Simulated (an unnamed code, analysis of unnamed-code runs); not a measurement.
# CsCaF3 (Pm-3m), V_F hop (3.2 Å): attempt frequency at charge 0

Aim: the prefactor of a hop in CsCaF3 (Pm-3m) (V_F hop (3.2 Å), charge 0) from the modes of the moving atom at the start and at the top of a path found beforehand. Model: a cell of 60 host atoms with 1 F taken out.

Calculated with the unnamed code; plane-wave PAW DFT, PBEsol; finite-difference force constants of the moving atom alone.

### 1. Starting point

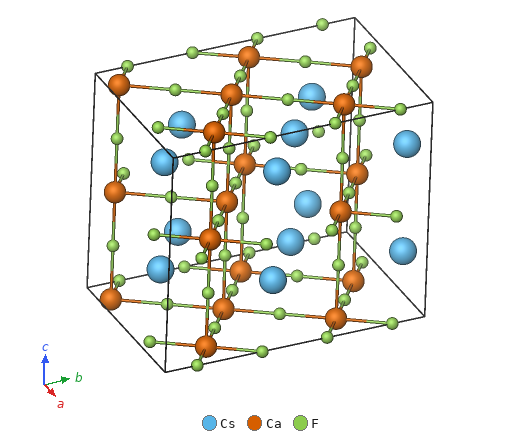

The cell as given, slightly off an axis (caesium blue, calcium orange, fluorine green). Some periodic images of atoms are drawn too.

The cell holds 59 atoms: 12 Cs, 12 Ca and 35 F. Its edges and angles: a = 10.048 Å, b = 12.710 Å, c = 8.987 Å, α = 90.0°, β = 90.0°, γ = 108.4°. It derives from CsCaF3 (space group Pm-3m). Nearest the centre at fractional (0.667, 0.542, 0.250): F38 at 1.60 Å, Ca6 at 1.61 Å, F15 at 2.75 Å, F30 at 2.76 Å, Cs33 at 2.79 Å, Cs47 at 2.79 Å, F41 at 3.55 Å, F9 at 3.55 Å.

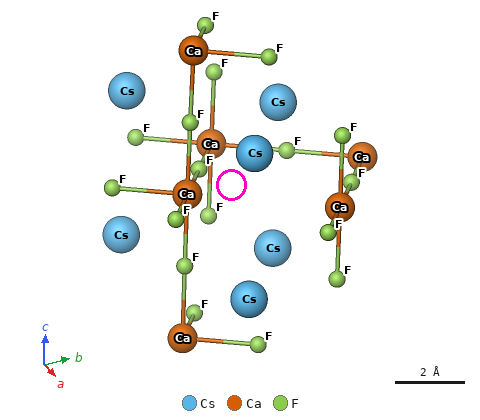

The atoms within 5 Å of the centre. A ring marks the middle of the ideal hop wherever no atom is near it.

The cell's shortest repeat is 9.0 Å.

### 2. Vibrations of the moving atom at the start point

Harmonic transition-state theory takes the prefactor from the modes at the minimum and at the top. Only the moving atom is displaced, by 0.02 Å, which takes six displaced runs and a reference; the host's atoms are held.

q0_M1.start.modes/input.yaml reads:

```yaml
crystal:
  lattice:
    - [8.98746481, 4.4937324, 0.0]
    - [-8.98746481, 8.98746481, 0.0]
    - [0.0, 0.0, 8.98746481]
  atoms:
    - { symbol: Cs, position: [-1.997e-05, 0.00026694, 0.00026001] }
    - { symbol: Cs, position: [0.33304195, 0.33303267, 0.00023054] }
    - { symbol: Cs, position: [0.6665203, 0.16642703, 0.00024105] }
    - { symbol: Ca, position: [-0.00040892, 0.25008641, 0.2504001] }
    - { symbol: Ca, position: [0.33324753, 0.08334324, 0.25040691] }
    - { symbol: Ca, position: [0.66468576, 0.41489699, 0.25040282] }
    - { symbol: F, position: [0.16647895, 0.16674969, 0.25038201] }
    - { symbol: F, position: [0.50000553, -6.885e-05, 0.25043916] }
    - { symbol: F, position: [0.83147303, 0.33218539, 0.25044431] }
    - { symbol: F, position: [0.1662272, 0.41677768, 0.25041147] }
    - { symbol: F, position: [0.49941219, 0.24944794, 0.25036991] }
    - { symbol: F, position: [0.83324021, 0.08334498, 0.25040666] }
    - { symbol: F, position: [-0.00018735, 0.24975277, 0.0003498] }
    - { symbol: F, position: [0.33324921, 0.08331571, 0.00041796] }
    - { symbol: F, position: [0.66517299, 0.4152658, 0.00079548] }
    - { symbol: Cs, position: [-2.245e-05, 0.000263, 0.50055286] }
    - { symbol: Cs, position: [0.33307409, 0.33310255, 0.50062437] }
    - { symbol: Cs, position: [0.66650732, 0.16642229, 0.50055924] }
    - { symbol: Ca, position: [3.694e-05, 0.24958802, 0.7504109] }
    - { symbol: Ca, position: [0.33324735, 0.08333997, 0.7504018] }
    - { symbol: Ca, position: [0.66664378, 0.41664527, 0.75042972] }
    - { symbol: F, position: [0.16614481, 0.16602118, 0.75044384] }
    - { symbol: F, position: [0.50032981, 0.0006442, 0.75034871] }
    - { symbol: F, position: [0.83352393, 0.33325602, 0.75042811] }
    - { symbol: F, position: [0.16870607, 0.41548265, 0.75032769] }
    - { symbol: F, position: [0.49965965, 0.25011531, 0.75039983] }
    - { symbol: F, position: [0.83322815, 0.08335179, 0.7503887] }
    - { symbol: F, position: [-0.00021285, 0.24971477, 0.50046285] }
    - { symbol: F, position: [0.33325243, 0.0833793, 0.50038937] }
    - { symbol: F, position: [0.66531895, 0.41532437, 0.50000645] }
    - { symbol: Cs, position: [0.00242807, 0.49878952, -0.00308206] }
    - { symbol: Cs, position: [0.33342577, 0.83358408, 0.00019215] }
    - { symbol: Cs, position: [0.66421426, 0.66810459, -0.00313425] }
    - { symbol: Ca, position: [0.00180697, 0.75178433, 0.25039941] }
    - { symbol: Ca, position: [0.33324805, 0.58334348, 0.25040448] }
    - { symbol: Ca, position: [0.66690443, 0.91660179, 0.25040082] }
    - { symbol: F, position: [0.16776053, 0.66820893, 0.25034691] }
    - { symbol: F, position: [0.498761, 0.49849687, 0.25049597] }
    - { symbol: F, position: [0.83502219, 0.83450108, 0.2503045] }
    - { symbol: F, position: [0.16706647, 0.91724701, 0.25048975] }
    - { symbol: F, position: [0.50027431, 0.7499077, 0.25038661] }
    - { symbol: F, position: [0.00127214, 0.75139104, 0.00080042] }
    - { symbol: F, position: [0.33332374, 0.58335157, 0.00032228] }
    - { symbol: F, position: [0.66668903, 0.9169889, 0.00033973] }
    - { symbol: Cs, position: [0.00227633, 0.49858774, 0.50394047] }
    - { symbol: Cs, position: [0.3334514, 0.83365096, 0.50057918] }
    - { symbol: Cs, position: [0.66406465, 0.66788993, 0.50387081] }
    - { symbol: Ca, position: [-0.00014706, 0.75004355, 0.75037895] }
    - { symbol: Ca, position: [0.33324784, 0.58334157, 0.75040225] }
    - { symbol: Ca, position: [0.66645999, 0.9171001, 0.75039116] }
    - { symbol: F, position: [0.1660169, 0.66606872, 0.75038583] }
    - { symbol: F, position: [0.50045244, 0.50058783, 0.75038638] }
    - { symbol: F, position: [0.83301053, 0.83347048, 0.75042858] }
    - { symbol: F, position: [0.16685597, 0.9165592, 0.75036765] }
    - { symbol: F, position: [0.49779618, 0.75119705, 0.75048672] }
    - { symbol: F, position: [0.8332265, 0.58335534, 0.75045046] }
    - { symbol: F, position: [0.0012428, 0.75138743, 0.50001211] }
    - { symbol: F, position: [0.33316127, 0.58333349, 0.50048323] }
    - { symbol: F, position: [0.66669357, 0.91690077, 0.50045151] }
  symmetry: { detect: false }
basis:
  ecutwfc: 420
  xc_grid: 2
hamiltonian:
  xc: pbesol
kpoints:
  mp_grid: { grid: [1, 1, 1], shift: [0.25, 0.25, 0.25] }
magnetization:
  spin_polarized: true
  initial_magnetization: 1
  spin_locking: { lock_magnetization: hard }
scf:
  occupations: { method: fixed }
  max_iter: 100
phonons:
  supercell: [1, 1, 1]
  displaced_sites: [37]
  amplitude: 0.02
```

Run with:

```
$ dft run input.yaml --threads 32 --pin off --max-ram 84787MiB --backend cuda --events-out ev --progress --plain --runs-dir out --max-vram 78GiB
```

Numbers of over 12 decimals in the logs are rounded to 6 here.

Output:

```text
Engine: dft, aarch64-unknown-linux-gnu
[...]
Pseudopotential: Cs, paw, valence charge 9, recommended cutoff 420 eV (normal), Cs.paw
Pseudopotential: Ca, paw, valence charge 10, recommended cutoff 420 eV (normal), Ca.paw
Pseudopotential: F, paw, valence charge 7, recommended cutoff 420 eV (normal), F.paw
Functional definition: PBEsol
[...]
Crystal: 59 atoms, lattice volume = 1088.937 Å³
Basis set: ecut = 420 eV, 21293 PW (Γ), exchange–correlation on 144×180×128 points (8 copies of the dense FFT grid, shifted against one another)
Bands: 296, of which v1, the nominal top of the filled ones, is band 237 counted from 1 (236 counted from 0)
[...]
k-points: 1
[...]
Functional: x = pbesol(κ = 0.804, μ = 0.123457), c = pbesol(β = 0.046)
SCF 1 converged in 12 iterations: F = -116674.407761 eV  dr2 = 2.10e-8
[...]
SCF iter   1: F=—  HF=-116674.405570 eV  |F-HF|=—  |Δ(HF+E_count)|=         —  Δρ=8.09e-7 (↑6.76e-7 ↓8.09e-7)  dr2=1.57e-8  dr2_m=1.95e-10  M=1.000 μB ∫|m|=1.014 μB  β_m=0.30  ethr=6.96e-8  ⟨swp⟩=6.5  [...]
[...]
spin=Collinear: Resta preconditioning applied to the charge; magnetization (m = ρ↑ − ρ↓) channel mixes plain (no charge-response kernel on spin).
[...]
SCF 2 converged in 4 iterations: F = -116674.407761 eV  dr2 = 8.72e-10
[...]
SCF 8 converged in 7 iterations: F = -116674.407468 eV  dr2 = 1.06e-11
SCF converged after 4 iterations
[...]
--- Phonons: 6 displaced members + reference (amplitude 0.02 Å, Σ member SCF iterations 48) ---
  symmetry images taken by strict's conditions (phonons.symmetry_images: auto; settled by no image being taken that strict refuses)
  force constants formed among 1 of 59 sites (F 37); the other 58 at rest. The modes move the named sites alone.
  the frequencies, the zero-point energy and the sums are of the block with the acoustic sum rule laid on its rows. Row sums over every site: 5.4e-5 eV/Å² at the most
  transpose residual: 3.8e-5 eV/Å²
  largest component of a force at the reference: 9.1e-4 eV/Å on a named site, 2.4e-3 eV/Å on a site at rest
  frequencies among the named sites at Γ of the cell (cm⁻¹): 141.85 145.77 344.51
  unstable modes among the named sites: 0
  frequencies as built, with no sum rule (cm⁻¹): 141.85 145.77 344.51
  zero-point energy: 0.039187 eV/cell   skipped modes (ω ≤ 0): 0
  not written: the harmonic force-constant file, the file of eigenvectors (these modes' are written with the force constants), the density of states and the dispersion, which are of every site
[...]
```

It took 5.2 s on 1 × NVIDIA GB200 with 32 threads of Arm Neoverse V2, shared host; peak memory 2.2 GiB.

This step gave:

```yaml
free_energy: -116674.4078 eV
total_moment: 1 μB
integral_of_the_absolute_spin_density: 1.014 μB
spin_contamination: 6.48e-4
frequencies_of_moving_atom: 141.9, 145.8, 344.5 cm⁻¹ (negative: imaginary)
```

The three modes are 142, 146 and 345 cm⁻¹: all real, a minimum for this atom with the others held.

### 3. Vibrations of the moving atom at the top of the path

The same at the top, where the mode along the path should be imaginary.

q0_M1.top.modes/input.yaml reads:

```yaml
crystal:
  lattice:
    - [8.98746481, 4.4937324, 0.0]
    - [-8.98746481, 8.98746481, 0.0]
    - [0.0, 0.0, 8.98746481]
  atoms:
    - { symbol: Cs, position: [-0.00045447, 0.00012407, 0.00084434] }
    - { symbol: Cs, position: [0.33140608, 0.32738153, -0.00442058] }
[... 3 atom lines left out ...]
    - { symbol: Ca, position: [0.66743397, 0.41447544, 0.2503763] }
[... 2 atom lines left out ...]
    - { symbol: F, position: [0.83335794, 0.32903525, 0.25004066] }
[... 1 atom line left out ...]
    - { symbol: F, position: [0.50073949, 0.2460648, 0.24947943] }
[... 3 atom lines left out ...]
    - { symbol: F, position: [0.66614026, 0.41113519, -0.00030393] }
[... 14 atom lines left out ...]
    - { symbol: F, position: [0.66672913, 0.41041737, 0.50088543] }
[... 2 atom lines left out ...]
    - { symbol: Cs, position: [0.66639016, 0.67447787, -0.01828876] }
    - { symbol: Ca, position: [-0.00223296, 0.75137079, 0.25030239] }
    - { symbol: Ca, position: [0.33173777, 0.58669915, 0.25039695] }
[... 2 atom lines left out ...]
    - { symbol: F, position: [0.66693774, 0.58096707, 0.2505839] }
    - { symbol: F, position: [0.83902442, 0.83930903, 0.25035986] }
[... 1 atom line left out ...]
    - { symbol: F, position: [0.49287323, 0.75327725, 0.25044779] }
[... 5 atom lines left out ...]
    - { symbol: Cs, position: [0.66645228, 0.6745239, 0.51906847] }
[... 11 atom lines left out ...]
    - { symbol: F, position: [0.66655399, 0.91800637, 0.50081803] }
  symmetry: { detect: false }
basis:
  ecutwfc: 420
  xc_grid: 2
hamiltonian:
  xc: pbesol
kpoints:
  mp_grid: { grid: [1, 1, 1], shift: [0.25, 0.25, 0.25] }
magnetization:
  spin_polarized: true
  initial_magnetization: 1
  spin_locking: { lock_magnetization: hard }
scf:
  occupations: { method: fixed }
  max_iter: 100
phonons:
  supercell: [1, 1, 1]
  displaced_sites: [37]
  amplitude: 0.02
```

Output:

```text
[...]
Crystal: 59 atoms, lattice volume = 1088.937 Å³
Basis set: ecut = 420 eV, 21293 PW (Γ), exchange–correlation on 144×180×128 points (8 copies of the dense FFT grid, shifted against one another)
Bands: 296, of which v1, the nominal top of the filled ones, is band 237 counted from 1 (236 counted from 0)
[...]
k-points: 1
[...]
SCF 1 converged in 15 iterations: F = -116673.098578 eV  dr2 = 1.66e-8
[...]
SCF iter   1: F=—  HF=-116673.096394 eV  |F-HF|=—  |Δ(HF+E_count)|=         —  Δρ=9.39e-7 (↑9.39e-7 ↓7.36e-7)  dr2=4.08e-8  dr2_m=9.23e-10  M=1.000 μB ∫|m|=1.040 μB  β_m=0.30  ethr=7.49e-8  ⟨swp⟩=6.0  [...]
[...]
SCF 2 converged in 4 iterations: F = -116673.098578 eV  dr2 = 6.82e-10
[...]
SCF 5 converged in 10 iterations: F = -116673.097850 eV  dr2 = 6.52e-11
[...]
SCF 8 converged in 7 iterations: F = -116673.097851 eV  dr2 = 1.47e-11
SCF converged after 4 iterations
[...]
transpose residual: 1.3e-4 eV/Å²
[...]
frequencies among the named sites at Γ of the cell (cm⁻¹): -197.12 238.27 352.07
  unstable modes among the named sites: 1
  frequencies as built, with no sum rule (cm⁻¹): -197.12 238.27 352.07
  zero-point energy: 0.036596 eV/cell   skipped modes (ω ≤ 0): 1, of them read as no rigid motion or as one in doubt: 1 (1.000e0 modes/cell left out, lowest -197.12 cm⁻¹)
[...]
```

The job ended after 5.7 s (1 × NVIDIA GB200 with 32 threads; peak memory 2.2 GiB; 23 s of CPU time).

Numbers from this step:

```yaml
free_energy: -116673.0986 eV
total_moment: 1 μB
integral_of_the_absolute_spin_density: 1.042 μB
spin_contamination: 0.001651
frequencies_of_moving_atom: -197.1, 238.3, 352.1 cm⁻¹ (negative: imaginary)
```

The three modes are 197i, 238 and 352 cm⁻¹: one imaginary, a saddle of first order for this atom with the others held.

### 4. Attempt frequency and hop rate

Analysis of the runs above: harmonic transition-state theory from the moving atom's modes alone (Vineyard), PBEsol.

It gives:

- attempt frequency: 2.546 THz

Hop rate against temperature:

```csv
temperature (K),hop rate (1/s)
200,2.6e-21
300,2.6e-10
400,8.1e-5
600,25.7
800,14400
1000,6.4e5
```

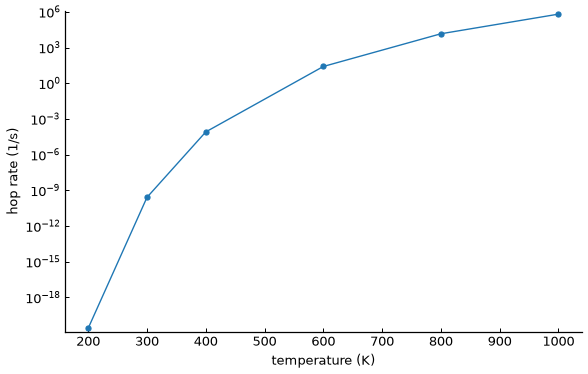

Hop rate against temperature.

### 5. Results

* attempt frequency (attempt frequency and hop rate): 2.55 THz

**Reading.** The attempt frequency, the product of the three frequencies at the start over that of the two real ones at the top (Vineyard), is 2.5 THz. With the barrier of 1.31 eV it gives 2.6e+01 hops a second at 600 K along this one path; equivalent neighbouring sites multiply that. The host's atoms were held, though they move along the path too, so the prefactor is rough. What this leaves open: one k-point off the zone centre stands for the whole zone; periodic copies of the defect are only 9.0 Å apart; PBEsol makes the gap too small and tends to spread out bound carriers; spin–orbit coupling, which can matter with heavy atoms, is left out.

[Logs are printed without paths, hosts, clocks, repeated set-up lines and the standing remarks that a program may print on its own settings, such as how far it seeks lower states.]

[Hosts, paths, dates, database ids (printed as entryN), source tags and the programs' standing remarks are cut or masked in the printed files.]
